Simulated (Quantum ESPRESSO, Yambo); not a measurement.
# A GW chain in Yambo: AgBr (Fm-3m), part 2 of 2

How does a plane-wave GW calculation on AgBr (Fm-3m) run from the first input to the gap?

Quantum ESPRESSO 7.5 and Yambo 5.3.0; PBE and many-body steps on it, plane waves. Known limits of the many-body steps: not at the basis limit; d shell near the gap, gap tends to lie low; no spin-orbit coupling; coarse k mesh.

So far. Step 3 (Bands along the symmetry lines): The gap is 0.672 eV, as in the run before at this level. Step 4 (Empty states on the mesh, 4×4×4 mesh, 120 bands): On this mesh the gap is 0.672 eV.

The database entry behind the starting cell differs from later determinations by our own check (about 0.6 % short of the room-temperature cell), so it need not match the best structure at ambient conditions.

### 5. Conversion and set-up

This step: Yambo 5.3.0; conversion and set-up on PBE, plane waves, norm-conserving pseudopotentials.

The states are converted to the many-body program's format and the q mesh is built.

Launch:

```bash
$ (cd o/x.save; p2y > p2y.log; mv SAVE ../..); yambo > setup.log
```

What it wrote:

```text
 Yambo, version 5.3.0

 [02] CORE Variables Setup
 =========================

  [02.01] Unit cells
  ==================

  Cell kind             :  FCC
  Atoms in the cell     :  Ag  Br
  number of Ag atoms    :  1
  number of Br atoms    :  1

  List of atomic masses
  Mass of Ag    :  107.8700
  Mass of Br    :  79.90400

  List of atomic coordinates    : [cc]
  Ag1       :  0.000000  0.000000  0.000000  order 1
  Br1       :  5.423797  5.423797  5.423797  order 2

  Alat factors          :  5.423797  5.423797  5.423797 [a.u.]
  Direct lattice volume :  319.1100 [a.u.]
  Direct lattice vectors:  A[ 1 ]  A[ 2 ]  A[ 3 ]
   A[ 1 ]: -0.000000  1.000000  1.000000  [iru]
  -0.000000  5.423797  5.423797  [cc]
   A[ 2 ]:  1.000000  0.000000  1.000000  [iru]
   5.423797  0.000000  5.423797  [cc]
   A[ 3 ]:  1.000000  1.000000  0.000000  [iru]
   5.423797  5.423797  0.000000  [cc]

  Recip. lattice volume :  0.777319 [a.u.]
  Recip. lattice vectors:  B[ 1 ]  B[ 2 ]  B[ 3 ]
   B[ 1 ]: -0.500000  0.500000  0.500000  [iku]
  -0.579224  0.579224  0.579224  [cc]
   B[ 2 ]:  0.500000 -0.500000  0.500000  [iku]
   0.579224 -0.579224  0.579224  [cc]
   B[ 3 ]:  0.500000  0.500000 -0.500000  [iku]
   0.579224  0.579224 -0.579224  [cc]

  [02.02] Symmetries
  ==================

  Inversion symmetry    : yes
  Spatial inversion     : yes
  Inversion index       :  25
  K-space Time-reversal : no
  Magnetic symmetries   : no
  Group table correct   : yes
  Symmetries units      :  [cc]

   [S  1]:   1.0000     -0.32899E-17 -0.32899E-17 -0.32899E-17   1.0000      0.32899E-17  0.32899E-17  0.32899E-17   1.0000
   [S  2]:  -1.0000      0.32899E-17 -0.32899E-17  0.32899E-17  -1.0000      0.32899E-17 -0.32899E-17 -0.32899E-17   1.0000
   [S  3]:  -1.0000     -0.32899E-17  0.32899E-17  0.32899E-17   1.0000     -0.32899E-17 -0.32899E-17  0.32899E-17  -1.0000
[...]
[... 36 further rows ...]
   [S 47]: -0.32899E-17   1.0000      0.32899E-17  0.32899E-17 -0.32899E-17  -1.0000       1.0000      0.32899E-17 -0.32899E-17
   [S 48]: -0.32899E-17  -1.0000     -0.32899E-17  0.32899E-17  0.32899E-17   1.0000       1.0000     -0.32899E-17  0.32899E-17

  [02.03] Reciprocal space
  ========================

  nG shells         :  296
  nG charge         :  27317
  nG WFs            :   4210
  nC WFs            :   3479
  G-vecs. in first 29 shells:  [ Number ]
     1    9   15   27   51   59   65   89  113
    137   169   181   229   259   283   307   331   339
    387   411   459   531   537   561   609   645   701
    725   749
  ...
  Shell energy in first 29 shells:  [ mHa ]
    0.00000      503.250      671.000      1342.00      1845.25      2013.00      2684.00      3187.25      3355.00
    4026.00      4529.25      5368.00      5871.25      6039.00      6710.00      7213.25      7381.01      8052.01
[...]
BZ  K-points                                      :   64

  K/Q-points units:
  rlu = crystal or reduced units; cc = cartesian coordinates; iku = interal k-units

  K [1]          [rlu]:  0.000000  0.000000  0.000000
         WF components:   3479
  K [2]          [rlu]: -0.51475E-17 -0.51475E-17  0.25000
         WF components:   3428
  K [3]          [rlu]:  0.10295E-16  0.10295E-16 -0.50000
         WF components:   3426
  K [4]          [rlu]: -0.11010E-17  0.25000      0.25000
         WF components:   3479
  K [5]          [rlu]:  0.19239E-16  0.25000     -0.50000
         WF components:   3417
  [... 2 further k-points ...]
  K [8]          [rlu]:  0.250000 -0.500000 -0.250000
         WF components:   3400

  [02.05] Energies & Occupations
  ==============================

  [X] === General ===
  [X] Electronic Temperature                        :  0.000000  0.000000 [eV K]
  [X] Bosonic    Temperature                        :  0.000000  0.000000 [eV K]
  [X] Finite Temperature mode                       : no
  [X] El. density                                   :  0.54983E+24 [cm-3]
  [X] Fermi Level                                   :  8.244730 [eV]

  [X] === Gaps and Widths ===
  [X] Conduction Band Min                           :  0.672137 [eV]
  [X] Valence Band Max                              :  0.000000 [eV]
  [X] Filled Bands                                  :  13
  [X] Empty Bands                                   :   14  120
  [X] Direct Gap                                    :  2.604052 [eV]
  [X] Direct Gap localized at k                     :  1
  [X] Indirect Gap                                  :  0.672137 [eV]
  [X] Indirect Gap between kpts                     :  3  1
  [X] Last valence band width                       :  2.284236 [eV]
  [X] 1st conduction band width                     :  4.310377 [eV]

  E @ K [1]:  [eV]
  -90.14643 -53.66780 -53.66780 -53.66780 -15.08371  -2.79674  -2.79674  -2.79674
  -2.796081 -2.796081 -1.931915 -1.931915 -1.931915  0.672137  9.927000  9.927000
    9.92700  11.17978  11.80880  11.80880  11.80880  13.02472  13.02472  17.50216
[...]
occ @ K [1]
[...]
E @ K [2]:  [eV]
[...]
occ @ K [2]
[...]
E @ K [3]:  [eV]
[...]
occ @ K [3]
[...]
E @ K [4]:  [eV]
[...]
occ @ K [4]
[...]
E @ K [5]:  [eV]
[...]
occ @ K [5]
[...]
[... 2 further k-points ...]
  E @ K [8]:  [eV]
[...]
occ @ K [8]
[...]
0.000000  0.000000  0.000000  0.000000  0.000000  0.000000  0.000000  0.000000
   0.000000  0.000000  0.000000  0.000000  0.000000  0.000000  0.000000  0.000000

 [03] Transferred momenta grid and indexing
 ==========================================

 IBZ Q-points                                      :   8
 BZ  Q-points                                      :   64

 K/Q-points units:
 rlu = crystal or reduced units; cc = cartesian coordinates; iku = interal k-units

 Q [1]          [rlu]:  0.000000  0.000000  0.000000
 Q [2]          [rlu]:  0.11377E-17  0.11377E-17  0.25000
 Q [3]          [rlu]: -0.22755E-17 -0.22755E-17 -0.50000
[...]
Q [7]          [rlu]:  0.22019E-17 -0.50000     -0.50000
 Q [8]          [rlu]:  0.250000 -0.500000 -0.250000

  [03.01] X indexes
  =================

   [03.01.01] Sigma indexes
   ========================

 [06] Game Over & Game summary
```

### 6. Screening and self-energy, 4×4×4 mesh, 120 bands, screening to 129.3 eV

Now the one-shot GW correction: screening in the RPA, then the self-energy of the levels asked for.

This step: G0W0 on PBE, plane waves, norm-conserving pseudopotentials.

gw1.in reads:

```
HF_and_locXC
gw0
dyson
ppa
em1d
rim_cut
RandQpts= 1000000
RandGvec= 1 RL
EXXRLvcs= 74 Ry
VXCRLvcs= 296 Ry
Chimod= "HARTREE"
% BndsRnXp
 1 | 120 |
%
NGsBlkXp= 9.5 Ry
% LongDrXp
 1 | 1 | 1 |
%
% GbndRnge
 1 | 120 |
%
DysSolver= "n"
ExtendOut
PPAPntXp= 27.21138 eV
% QPkrange
 1 | 8 | 6 | 18 |
%
```

Launch:

```bash
$ OMP_NUM_THREADS=1 mpirun -n 4 yambo -F gw1.in -J gw1 -C gw1 > gw1.log
```

What it wrote:

```text
 Yambo, version 5.3.0

 [02] CORE Variables Setup
 =========================

  [... cell, symmetries and grids as in the set-up ...]

  [02.05] Energies & Occupations
  ==============================

  [X] === General ===
  [X] Electronic Temperature                        :  0.000000  0.000000 [eV K]
  [X] Bosonic    Temperature                        :  0.000000  0.000000 [eV K]
  [X] Finite Temperature mode                       : no
  [X] El. density                                   :  0.54983E+24 [cm-3]
  [X] Fermi Level                                   :  8.244730 [eV]

  [X] === Gaps and Widths ===
  [X] Conduction Band Min                           :  0.672137 [eV]
  [X] Valence Band Max                              :  0.000000 [eV]
  [X] Filled Bands                                  :  13
  [X] Empty Bands                                   :   14  120
  [X] Direct Gap                                    :  2.604052 [eV]
  [X] Direct Gap localized at k                     :  1
  [X] Indirect Gap                                  :  0.672137 [eV]
  [X] Indirect Gap between kpts                     :  3  1
  [X] Last valence band width                       :  2.284236 [eV]
  [X] 1st conduction band width                     :  4.310377 [eV]

 [03] Transferred momenta grid and indexing
 ==========================================

 IBZ Q-points                                      :   8
 BZ  Q-points                                      :   64

 K/Q-points units:
 rlu = crystal or reduced units; cc = cartesian coordinates; iku = interal k-units

 Q [1]          [rlu]:  0.000000  0.000000  0.000000
 Q [2]          [rlu]:  0.11377E-17  0.11377E-17  0.25000
 Q [3]          [rlu]: -0.22755E-17 -0.22755E-17 -0.50000
 Q [4]          [rlu]: -0.11010E-17  0.25000      0.25000
 Q [5]          [rlu]:  0.15016E-16  0.25000      0.50000
 Q [6]          [rlu]: -0.22755E-17  0.25000     -0.25000
 Q [7]          [rlu]:  0.22019E-17 -0.50000     -0.50000
 Q [8]          [rlu]:  0.250000 -0.500000 -0.250000

 [04] Coloumb potential Random Integration (RIM)
 ===============================================

  [04.01] RIM initialization
  ==========================

  * Diagonal components only detected *

  8 x (sBL volume)        :  0.097165 [a.u.]
  sBZ random points       :  1000000
  Points outside the sBZ  :   7968281
  RL volume               :  0.777319 [a.u.]
  Integrated volume       :  0.780413 [a.u.]

  [04.02] RIM integrals
  =====================

  Gamma point sphere radius             :  0.083391 [a.u.]
  Points outside the sphere             :   800476
  [Int_sBZ(q=0) 1/q^2]*(Vol_sBZ)^(-1/3) =:  7.776341
                                 should be <:  7.795600

  Summary of Coulomb integrals for non-metallic bands |Q|[au] RIM/Bare

  Q [1] 0.100000E-4 0.997530 * Q [2] 0.250811 1.068455
  Q [4] 0.289612 1.066792 * Q [6] 0.409573 1.029758
  Q [5] 0.480267 1.022667 * Q [3] 0.501623 1.020719
  Q [7] 0.579224 1.017590 * Q [8] 0.647592 1.014588

 [05] Dipoles
 ============

  [05.01] Setup: observables and procedures
  =========================================

 [06] Dynamic Dielectric Matrix (PPA)
 ====================================

 [WR./gw1//ndb.pp]---------------------------------------------------------------
  Brillouin Zone Q/K grids (IBZ/BZ)                :    8   64    8   64
  RL vectors                                       :   4279 [WF]
  Coulomb cutoff potential                         : none
  Electronic Temperature                           :  0.000000 [K]
  Bosonic    Temperature                           :  0.000000 [K]
  PPA    diel. fun.  energies                      : Perdew, Burke & Ernzerhof(X)+Perdew, Burke & Ernzerhof(C)
  wavefunctions                                    : Perdew, Burke & Ernzerhof(X)+Perdew, Burke & Ernzerhof(C)
  Global Gauge                                     : length
  X matrix size                                    :  181
  X band range                                     :    1  120
  X e/h energy range                               : -1.000000 -1.000000 [eV]
  X Time ordering                                  : R
  X Hxc Kernel                                     : HARTREE
  X Drude frequency                                :  0.000000  0.000000
  X poles                                          :  100.0000 [o/o]
  RL vectors in the sum                            :   4279
  [r,Vnl] included                                 : yes
  Field direction                                  :  0.577350E-5  0.577350E-5  0.577350E-5
  BZ energy Double Grid                            : no
  BZ energy DbGd points                            : 0
  BZ Q point size factor                           : -1.000000
  X Optical Averaged directions                    : none

 [07] Local Exchange-Correlation + Non-Local Fock
 ================================================

 [VXC] Plane waves :  27317
 [EXS] Plane waves :   3527

 QP @ state[ 1 ] K range:   1   8
 QP @ state[ 1 ] b range:   6  18

 [xc] Functional : Perdew, Burke & Ernzerhof(X)+Perdew, Burke & Ernzerhof(C)
 [xc] LIBXC used to calculate xc functional
  PP Number of Atomic Species                      :  2
  NLCC RL compoments                               :  27317
  PP Number of Atomic Species                      :  2
  NLCC RL compoments                               :  27317

 [xc] E_xc :  -16.63987 [Ha]
      E_xc :  -33.27974 [Ry]

  Local XC kind (lXC) : Perdew, Burke & Ernzerhof(X)+Perdew, Burke & Ernzerhof(C)
  Non-Local XC kind (nlXC) : Hartree-Fock

  Corrections @ K [1] :  [eV]
 <6|nlXC|6> = -29.88175 -0.57288E-18 <6|lXC|6> = -23.18151 -0.21520E-18
 <7|nlXC|7> = -29.88158 -0.11411E-16 <7|lXC|7> = -23.18151 -0.69901E-20
 <8|nlXC|8> = -29.88155  0.85666E-17 <8|lXC|8> = -23.18151  0.18871E-15
 <9|nlXC|9> = -30.37222 -0.14561E-16 <9|lXC|9> = -23.52130 -0.32777E-31
 <10|nlXC|10> = -30.37202 -0.12576E-16 <10|lXC|10> = -23.52130 -0.37763E-15
 <11|nlXC|11> = -16.64846  0.11295E-16 <11|lXC|11> = -13.22152 -0.94410E-16
 <12|nlXC|12> = -16.64841  0.41472E-17 <12|lXC|12> = -13.22152  0.47208E-16
 <13|nlXC|13> = -16.64827  0.75971E-17 <13|lXC|13> = -13.22152 -0.15118E-20
 <14|nlXC|14> = -6.572430 -0.26045E-17 <14|lXC|14> = -10.60462 -0.37770E-15
 <15|nlXC|15> = -6.577140 -0.99438E-18 <15|lXC|15> = -11.43058 -0.17764E-16
[...]
Corrections @ K [2] :  [eV]
[...]
Corrections @ K [3] :  [eV]
[...]
Corrections @ K [4] :  [eV]
[...]
Corrections @ K [5] :  [eV]
[...]
[... 2 further k-points ...]
  Corrections @ K [8] :  [eV]
[...]
<14|nlXC|14> = -8.670977  0.37196E-17 <14|lXC|14> = -13.14499 -0.38357E-16
 <15|nlXC|15> = -5.135155  0.21137E-18 <15|lXC|15> = -10.19146 -0.47577E-16
 <16|nlXC|16> = -5.742781 -0.16424E-17 <16|lXC|16> = -10.41102 -0.56073E-16
 <17|nlXC|17> = -5.742850  0.70421E-19 <17|lXC|17> = -10.41102 -0.23605E-16
 <18|nlXC|18> = -4.846860 -0.40001E-18 <18|lXC|18> = -10.79776  0.59015E-16

  [07.01] Hartree-Fock occupations report
  =======================================

  [Hartree-Fock] === General ===
  [Hartree-Fock] Electronic Temperature             :  0.000000  0.000000 [eV K]
  [Hartree-Fock] Bosonic    Temperature             :  0.000000  0.000000 [eV K]
  [Hartree-Fock] Finite Temperature mode            : no
  [Hartree-Fock] El. density                        :  0.54983E+24 [cm-3]
  [Hartree-Fock] Fermi Level                        :  8.244730 [eV]

  [Hartree-Fock] === Gaps and Widths ===
  [Hartree-Fock] Conduction Band Min                :  4.704325 [eV]
  [Hartree-Fock] Valence Band Max                   : -4.194962 [eV]
  [Hartree-Fock] Filled Bands                       :  13
  [Hartree-Fock] Empty Bands                        :   14  120
  [Hartree-Fock] Direct Gap                         :  10.06299 [eV]
  [Hartree-Fock] Direct Gap localized at k          :  1
  [Hartree-Fock] Indirect Gap                       :  8.899287 [eV]
  [Hartree-Fock] Indirect Gap between kpts          :  3  1
  [Hartree-Fock] Last valence band width            :  4.848991 [eV]
  [Hartree-Fock] 1st conduction band width          :  5.045494 [eV]

 [08] Dyson equation: Newton solver
 ==================================

  [08.01] G0W0 (W PPA)
  ====================

  [  GW  ] Bands range     :    1  120
  [GW/PPA] G damping       :  0.100000 [eV]

  QP @ state[ 1 ] K range:   1   8
  QP @ state[ 1 ] b range:   6  18

   Sc/G bands                                       :    1  120
   Sc/G damping                                     :  0.100000 ev
   Sc bands terminator                              : no
   Sx RL components                                 :   3527

   QP @ state[ 1 ] K range                          :   1   8
   QP @ state[ 1 ] b range                          :   6  18
   GF energies kind                                 : Perdew, Burke & Ernzerhof(X)+Perdew, Burke & Ernzerhof(C)
   GF WF`s kind                                     : Perdew, Burke & Ernzerhof(X)+Perdew, Burke & Ernzerhof(C)
   Xs energies kind                                 : Perdew, Burke & Ernzerhof(X)+Perdew, Burke & Ernzerhof(C)
   Xs WF`s kind                                     : Perdew, Burke & Ernzerhof(X)+Perdew, Burke & Ernzerhof(C)

 [11] Game Over & Game summary
```

Hardware: 4 MPI ranks.

Numbers from this step:

| Quantity | Value |
| --- | --- |
| G0W0 gap on the mesh | 1.616 eV |
| starting gap on the mesh | 0.6721 eV |
| k of the valence top | 0, 0, -0.5 |
| k of the conduction bottom | 0, 0, 0 |
| least direct G0W0 gap on the computed points | 3.744 eV |
| Z at the valence top | 0.8002 |
| Z at the conduction bottom | 0.8274 |

The gap on the mesh goes from 0.67 eV to 1.62 eV, a correction of +0.94 eV.

Limits: finite bands, cutoff and mesh; d shell near the gap, gap tends to lie low; no spin-orbit coupling; coarse k mesh. v1 is the top filled band, c1 the lowest empty one. The levels before and after the correction (eV, zero at the valence-band top of each column):

```csv
,conduction bottom,valence top
Kohn-Sham,0.67,0.00
G0W0,1.62,0.00
```

```csv
,level,energy (eV)
Kohn-Sham,Γ v3-v1,-1.932
Kohn-Sham,Γ c1,0.672
Kohn-Sham,Γ c2-c3,9.927
Kohn-Sham,(0 0 -0.5) v3,-2.148
Kohn-Sham,(0 0 -0.5) v2-v1,0.000
Kohn-Sham,(0 0 -0.5) c1,3.739
Kohn-Sham,(0 0 -0.5) c2,6.595
Kohn-Sham,(0 0 -0.5) c3,6.774
G0W0,Γ v3-v1,-2.128
G0W0,Γ c1,1.616
G0W0,Γ c2-c3,11.041
G0W0,(0 0 -0.5) v3,-2.373
G0W0,(0 0 -0.5) v2-v1,0.000
G0W0,(0 0 -0.5) c1,4.516
G0W0,(0 0 -0.5) c2,8.037
G0W0,(0 0 -0.5) c3,7.768
```

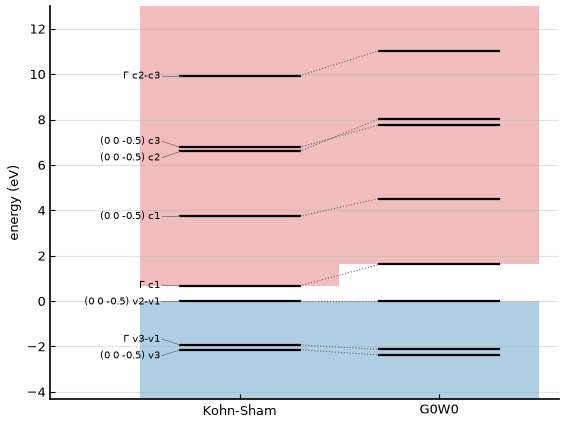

Levels before and after the correction. Shaded: valence and conduction bands.

### 7. Where the time went

Times are wall times on the hardware named with each run, good to a factor of about two.

```csv
step,time,memory (GiB)
ground state,5.4 s,0.26
bands along the symmetry lines,5 s,0.21
empty states on the mesh,7.9 s,0.34
```

### 8. What came out

| Property | Result |
| --- | --- |
| PBE gap | 0.67 eV, indirect |
| G0W0 gap on the mesh | 1.62 eV |
| GW settings | 4×4×4 mesh, 120 bands, screening to 129.3 eV, Godby-Needs plasmon pole |
| known limits | not at the basis limit; d shell near the gap, gap tends to lie low; no spin-orbit coupling; coarse k mesh |

**Reading.** G0W0 moves the gap on the mesh from 0.67 eV to 1.62 eV (+0.94 eV), with Z of 0.80 and 0.83 at the edges. The dearest step here is «screening and self-energy». Bands and cutoff are finite, so the gap is not at the basis limit. The miss can reach some tenths of an eV and take either sign; the mesh is an error of its own. The 4×4×4 mesh is coarse for this cell, which bears on the long-range parts of exchange and screening. A d shell, filled or nearly so, lies near the gap. One-shot GW converges very slowly in bands there, not always from below, and on a semilocal start the gap tends to come out low; starts rich in exact exchange can overshoot instead. The many-body steps are scalar-relativistic: spin-orbit coupling is not in them.

[Paths, hosts, dates, memory and timing lines, banners, echoed tables and standing remarks are left out of the program output.]

[Logs are printed without paths, hosts, clocks, repeated set-up lines and the standing remarks that a program may print on its own settings, such as how far it seeks lower states.]

[Runs of the session that timed out or met a known fault of the program may be left out.]

[Hosts, paths, dates, database ids (printed as entryN), source tags and the programs' standing remarks are cut or masked in the printed files.]
